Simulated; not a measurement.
# AsH (triplet): the correlation ladder at distance As1–H2 = 1.531 Å, cc-pVTZ, part 2 of 2

Gaussian basis; cc-pVTZ, core rule «outside noble gas», up to 14 orbitals frozen.

## (10) CASSCF and MRCISD+Q, 4 electrons in 4 orbitals

Contents of in.yaml:

```yaml
crystal:
  periodic: [false, false, false]
  atoms:
    - {symbol: As, position_ang: [0.000000, 0.000000, 0.000000]}
    - {symbol: H, position_ang: [0.000000, 0.000000, 1.531400]}
basis:
  gaussian: {orbitals: cc-pVTZ}
magnetization: {spin_polarized: false, initial_magnetization: 2}
correlation: {method: fic_mrcisd_q, electrons: outside_noble_gas, active_space: {window: {electrons: 4, orbitals: 4}}}
```

Started as:

```sh
> dft run in.yaml --threads 1 --pin off --events-out ev --progress --plain --max-ram 4096MiB --backend cpu
```

The program printed (excerpt; [...] marks lines left out):

```text
Functional definition: HF
  name "HF"
  cite "Fock, Z. Phys. 61, 126 (1930) doi:10.1007/BF01340294"
  parent pbe
[...]
361 factors; integrals over basis functions are off by at most 7.3e-4 eV
[...]
mean field -60812.02844139 eV, -2234.8008253479 hartree, gradient 2.4e-6 eV, S^2 2.000000; 0 other end points of the search recorded, 0 dependent functions left out
reference -60812.02844139 eV, -2234.8008253479 hartree; 18, 16 occupied and 39, 41 virtual orbitals, 361 factors
state -60812.50711964 eV, -2234.8184164491 hartree
contracted CI cycle   1: correlation 0.00000000 eV, 0.0000000000 hartree, residual 1.31e1 eV
contracted CI cycle   2: correlation -2.69240619 eV, -0.0989441024 hartree, residual 2.35e0 eV
contracted CI cycle   3: correlation -2.78643853 eV, -0.1023997271 hartree, residual 6.69e-1 eV
contracted CI cycle   4: correlation -2.79376661 eV, -0.1026690293 hartree, residual 2.14e-1 eV
contracted CI cycle   5: correlation -2.79451027 eV, -0.1026963581 hartree, residual 7.24e-2 eV
contracted CI cycle   6: correlation -2.79459421 eV, -0.1026994431 hartree, residual 2.54e-2 eV
contracted CI cycle   7: correlation -2.79460337 eV, -0.1026997797 hartree, residual 8.45e-3 eV
contracted CI cycle   8: correlation -2.79460443 eV, -0.1026998187 hartree, residual 2.53e-3 eV
contracted CI cycle   9: correlation -2.79460453 eV, -0.1026998223 hartree, residual 7.08e-4 eV
state -60812.50711964 eV, -2234.8184164491 hartree; corrected -60815.46938829 eV, -2234.9272778140 hartree
Total energy: -60815.46938829 eV, -2234.9272778140 hartree
```

It took 1.1 s on 1 thread of AMD EPYC 7R13, shared host.

From the report: 10 determinants; active occupations 1.97, 1.00, 1.00, 0.03.

## (11) CASSCF and NEVPT2, 4 electrons in 4 orbitals

in.yaml, as its differences from that of step 10:

```diff
@@ -8,2 +8,2 @@
 magnetization: {spin_polarized: false, initial_magnetization: 2}
-correlation: {method: fic_mrcisd_q, electrons: outside_noble_gas, active_space: {window: {electrons: 4, orbitals: 4}}}
+correlation: {method: sc_nevpt2, electrons: outside_noble_gas, active_space: {window: {electrons: 4, orbitals: 4}}}
```

Same command.

The program printed:

```text
Functional definition: HF
  name "HF"
  cite "Fock, Z. Phys. 61, 126 (1930) doi:10.1007/BF01340294"
  parent pbe
  exchange = exact_x
  correlation = 0
361 factors; integrals over basis functions are off by at most 7.3e-4 eV
mean field evaluation 1: about -60811.7456 eV, gradient 5.8e0 eV
mean field evaluation 2: about -60811.7455 eV, gradient 5.8e0 eV
mean field evaluation 4: about -60812.0262 eV, gradient 9.2e-1 eV
mean field evaluation 8: about -60812.0284 eV, gradient 3.7e-4 eV
mean field -60812.02844139 eV, -2234.8008253479 hartree, gradient 2.4e-6 eV, S^2 2.000000; 0 other end points of the search recorded, 0 dependent functions left out
reference -60812.02844139 eV, -2234.8008253479 hartree; 18, 16 occupied and 39, 41 virtual orbitals, 361 factors
state -60812.50711964 eV, -2234.8184164491 hartree
state -60812.50711964 eV, -2234.8184164491 hartree; corrected -60814.84784231 eV, -2234.9044364206 hartree
Total energy: -60814.84784231 eV, -2234.9044364206 hartree
```

Run time: 0.75 s. Hardware: 1 thread of AMD EPYC 7R13, shared host.

From the report: 10 determinants; active occupations 1.97, 1.00, 1.00, 0.03.

## (12) CASSCF and MRCISD+Q, 6 electrons in 5 orbitals

Contents of in.yaml:

```yaml
crystal:
  periodic: [false, false, false]
  atoms:
    - {symbol: As, position_ang: [0.000000, 0.000000, 0.000000]}
    - {symbol: H, position_ang: [0.000000, 0.000000, 1.531400]}
basis:
  gaussian: {orbitals: cc-pVTZ}
magnetization: {spin_polarized: false, initial_magnetization: 2}
correlation: {method: fic_mrcisd_q, electrons: outside_noble_gas, active_space: {window: {electrons: 6, orbitals: 5}, shells: [{species: As, l: s, shell: 4}, {species: As, l: p, shell: 4}, {species: H, l: s, shell: 1}]}}
```

Launched as before.

The program printed (excerpt; [...] marks lines left out):

```text
Functional definition: HF
  name "HF"
  cite "Fock, Z. Phys. 61, 126 (1930) doi:10.1007/BF01340294"
  parent pbe
[...]
599 factors; integrals over basis functions are off by at most 2.1e-7 eV
[...]
mean field -60812.02844600 eV, -2234.8008255171 hartree, gradient 1.9e-6 eV, S^2 2.000000; 0 other end points of the search recorded, 0 dependent functions left out
reference -60812.02844600 eV, -2234.8008255171 hartree; 18, 16 occupied and 39, 41 virtual orbitals, 599 factors
state -60812.58091146 eV, -2234.8211282482 hartree
contracted CI cycle   1: correlation 0.00000000 eV, 0.0000000000 hartree, residual 1.31e1 eV
contracted CI cycle   2: correlation -2.64582112 eV, -0.0972321327 hartree, residual 2.36e0 eV
contracted CI cycle   3: correlation -2.73058168 eV, -0.1003470258 hartree, residual 5.47e-1 eV
contracted CI cycle   4: correlation -2.73448048 eV, -0.1004903041 hartree, residual 1.38e-1 eV
contracted CI cycle   5: correlation -2.73472094 eV, -0.1004991409 hartree, residual 3.24e-2 eV
contracted CI cycle   6: correlation -2.73473535 eV, -0.1004996706 hartree, residual 8.19e-3 eV
contracted CI cycle   7: correlation -2.73473624 eV, -0.1004997030 hartree, residual 1.90e-3 eV
contracted CI cycle   8: correlation -2.73473628 eV, -0.1004997047 hartree, residual 4.68e-4 eV
state -60812.58091146 eV, -2234.8211282482 hartree; corrected -60815.47194785 eV, -2234.9273718760 hartree
Total energy: -60815.47194785 eV, -2234.9273718760 hartree
Checks for a lower state left out: starts, orbital_swaps
```

It took 1.2 s on 1 thread of AMD EPYC 7R13, shared host.

From the report: 24 determinants; active occupations 1.99, 1.97, 1.00, 1.00, 0.04.

## (13) CASSCF and NEVPT2, 6 electrons in 5 orbitals

Contents of in.yaml:

```yaml
crystal:
  periodic: [false, false, false]
  atoms:
    - {symbol: As, position_ang: [0.000000, 0.000000, 0.000000]}
    - {symbol: H, position_ang: [0.000000, 0.000000, 1.531400]}
basis:
  gaussian: {orbitals: cc-pVTZ}
magnetization: {spin_polarized: false, initial_magnetization: 2}
correlation: {method: sc_nevpt2, electrons: outside_noble_gas, active_space: {window: {electrons: 6, orbitals: 5}, shells: [{species: As, l: s, shell: 4}, {species: As, l: p, shell: 4}, {species: H, l: s, shell: 1}]}}
```

Launched as before.

The program printed:

```text
Functional definition: HF
  name "HF"
  cite "Fock, Z. Phys. 61, 126 (1930) doi:10.1007/BF01340294"
  parent pbe
  exchange = exact_x
  correlation = 0
599 factors; integrals over basis functions are off by at most 2.1e-7 eV
mean field evaluation 1: about -60811.7447 eV, gradient 5.8e0 eV
mean field evaluation 2: about -60811.7457 eV, gradient 5.8e0 eV
mean field evaluation 4: about -60812.0262 eV, gradient 9.2e-1 eV
mean field evaluation 8: about -60812.0284 eV, gradient 4.5e-4 eV
mean field -60812.02844600 eV, -2234.8008255171 hartree, gradient 1.9e-6 eV, S^2 2.000000; 0 other end points of the search recorded, 0 dependent functions left out
reference -60812.02844600 eV, -2234.8008255171 hartree; 18, 16 occupied and 39, 41 virtual orbitals, 599 factors
state -60812.58091146 eV, -2234.8211282482 hartree
state -60812.58091146 eV, -2234.8211282482 hartree; corrected -60814.82561633 eV, -2234.9036196308 hartree
Total energy: -60814.82561633 eV, -2234.9036196308 hartree
Checks for a lower state left out: starts, orbital_swaps
```

It took 0.96 s on 1 thread of AMD EPYC 7R13, shared host.

From the report: 24 determinants; active occupations 1.99, 1.97, 1.00, 1.00, 0.04.

## (14) Full CI

Contents of in.yaml:

```yaml
crystal:
  periodic: [false, false, false]
  atoms:
    - {symbol: As, position_ang: [0.000000, 0.000000, 0.000000]}
    - {symbol: H, position_ang: [0.000000, 0.000000, 1.531400]}
basis:
  gaussian: {orbitals: cc-pVTZ}
magnetization: {spin_polarized: false, initial_magnetization: 2}
correlation: {method: fci, electrons: outside_noble_gas}
```

Started as:

```sh
> dft run in.yaml --threads 2 --pin off --events-out ev --progress --plain --max-ram 24576MiB --backend cuda --devices 0, --max-vram 18GiB
```

The program printed:

```text
Functional definition: HF
  name "HF"
  cite "Fock, Z. Phys. 61, 126 (1930) doi:10.1007/BF01340294"
  parent pbe
  exchange = exact_x
  correlation = 0
599 factors; integrals over basis functions are off by at most 2.1e-7 eV
mean field evaluation 1: about -60811.7447 eV, gradient 5.8e0 eV
mean field evaluation 2: about -60811.7457 eV, gradient 5.8e0 eV
mean field evaluation 4: about -60812.0260 eV, gradient 9.2e-1 eV
mean field evaluation 8: about -60812.0284 eV, gradient 4.4e-4 eV
mean field -60812.02844600 eV, -2234.8008255171 hartree, gradient 1.9e-6 eV, S^2 2.000000; 0 other end points of the search recorded, 0 dependent functions left out
mean field evaluation 16: about -60812.1939 eV, gradient 2.0e-1 eV
14 core orbitals not correlated: weight in the atoms' cores, before any rotation towards them, 1.000 or more for the frozen orbitals, at most 0.000 for the correlated occupied ones
reference -60812.02844600 eV, -2234.8008255171 hartree; 4, 2 occupied and 39, 41 virtual orbitals, 599 factors
state -60815.47970688 eV, -2234.9276570151 hartree
Total energy: -60815.47970688 eV, -2234.9276570151 hartree
```

Wall time 33 s (1 × H100 (card shared with other runs) with 2 threads of AMD EPYC 7R13, shared host); peak host memory 0.82 GiB.

From the report: 38,045,928 determinants, symmetry A2.

## (15) How many determinants matter

Natural occupations of the FCI state about the gap (report; correlated orbitals 1 to 10): 1.954, 1.931, 0.988, 0.988, 0.043, 0.013, 0.013, 0.013, 0.013, 0.010. The count of effectively unpaired electrons, Σ n²(2 − n)², is 2.04; a single determinant of this spin has 2.

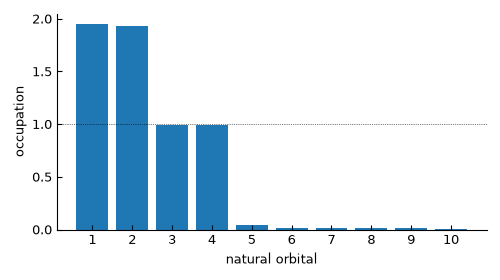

Natural occupations of the FCI state.

## (16) Misses and costs

The yardstick is full CI for this spin, exact in this basis with these frozen cores. Rows without a time are mean-field rows or come out of runs for another level: lower rungs of the coupled-cluster runs, CASSCF and MRCISD of the multireference runs, or the Hartree-Fock search. The times of RCCSD(T), UCCSD(T) include forces.

Differences are taken before rounding.

```csv
method,energy from the lowest ROHF (kcal/mol),from FCI (kcal/mol),time
ROHF,0.00,+79.59,
UHF,-3.83,+75.76,
RMP2,-64.42,+15.17,
UMP2,-63.99,+15.60,
CISD,-74.95,+4.64,0.94 s
RCCSD,-76.69,+2.90,
UCCSD,-77.01,+2.58,
RCCSD(T),-79.09,+0.50,2 s
UCCSD(T),-79.31,+0.28,1.8 s
BCCD(T),-79.09,+0.50,1.2 s
RCCSDT,-79.53,+0.06,
UCCSDT,-79.76,-0.17,
RCCSDT(Q),-79.59,0.00,12 s
UCCSDT(Q),-79.81,-0.22,10 s
RCCSDTQ,-79.60,-0.01,28 s (GPU)
CASSCF pair,-11.04,+68.55,
NEVPT2 pair,-65.02,+14.57,0.75 s
MRCISD pair,-75.48,+4.10,
MRCISD+Q pair,-79.35,+0.24,1.1 s
CASSCF valence,-12.74,+66.85,
NEVPT2 valence,-64.50,+15.08,0.96 s
MRCISD valence,-75.80,+3.78,
MRCISD+Q valence,-79.41,+0.18,1.2 s
FCI,-79.59,0,33 s (GPU)
```

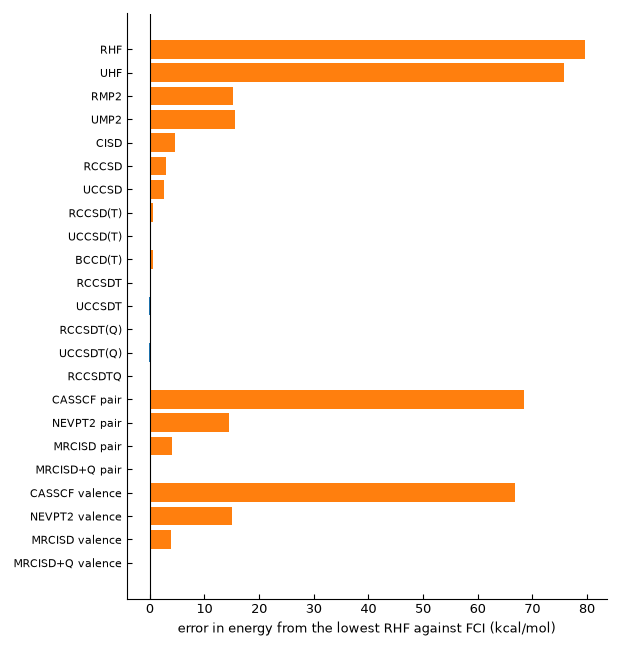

How far each level lands from FCI.

Some runs used a GPU and others CPU threads alone; cost is compared among the CPU runs only.

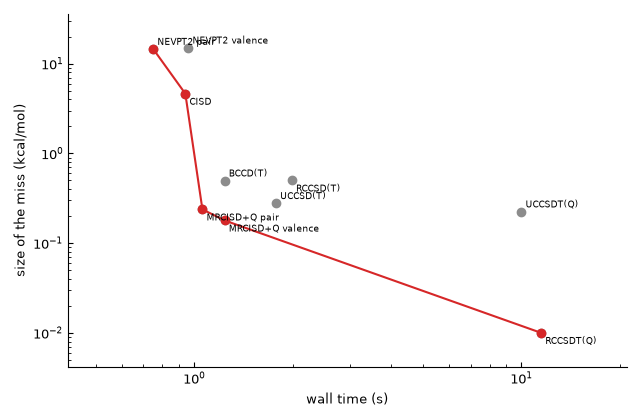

Accuracy for the time spent; red marks the levels that beat every quicker one drawn. Misses under 0.01 kcal/mol are drawn at that value. Times are from a shared host.

## (17) Summary of results

This closing draws on all 2 parts.

| quantity | value |
| --- | --- |
| FCI from the ROHF energy | -3.4513 eV |
| RMP2 from FCI | +15.17 kcal/mol |
| UMP2 from FCI | +15.60 kcal/mol |
| RCCSD from FCI | +2.90 kcal/mol |
| RCCSD(T) from FCI | +0.50 kcal/mol |
| UCCSD(T) from FCI | +0.28 kcal/mol |
| RCCSDT(Q) from FCI | 0.00 kcal/mol |
| UCCSDT(Q) from FCI | -0.22 kcal/mol |
| NEVPT2 pair from FCI | +14.57 kcal/mol |
| MRCISD+Q pair from FCI | +0.24 kcal/mol |
| NEVPT2 valence from FCI | +15.08 kcal/mol |
| levels within 1 kcal/mol (43 meV) | RCCSD(T), UCCSD(T), BCCD(T), RCCSDT, UCCSDT, RCCSDT(Q), UCCSDT(Q), RCCSDTQ, MRCISD+Q pair, MRCISD+Q valence |
| T1 diagnostic | 0.019 |
| effectively unpaired electrons | 2.04 |

In words: RCCSD(T) misses by +0.50 kcal/mol, 0.6 % of the correlation energy. UCCSDT, UCCSDT(Q) fall below full CI: unrestricted runs freeze a spin-polarised core, another one than full CI's, and coupled cluster isn't variational. One determinant dominates. Of the multireference levels listed MRCISD+Q valence comes nearest in total energy (+0.18 kcal/mol), which doesn't show that its space is the better one. These misses are within one basis, not against nature; the frozen cores of restricted and unrestricted runs differ, which can shift their rows.

Levels on UHF freeze UHF's core orbitals, full CI those of ROHF, so the U rows can settle a little off it for that reason alone.

With open shells the CI space here admits some higher excitations, so it is larger than plain CISD.

RCCSDT(Q) reaches 0.00 kcal/mol from the reference in 12 s; the quickest level in the cost chart, NEVPT2 pair, takes 0.75 s and misses by 14.57 kcal/mol.
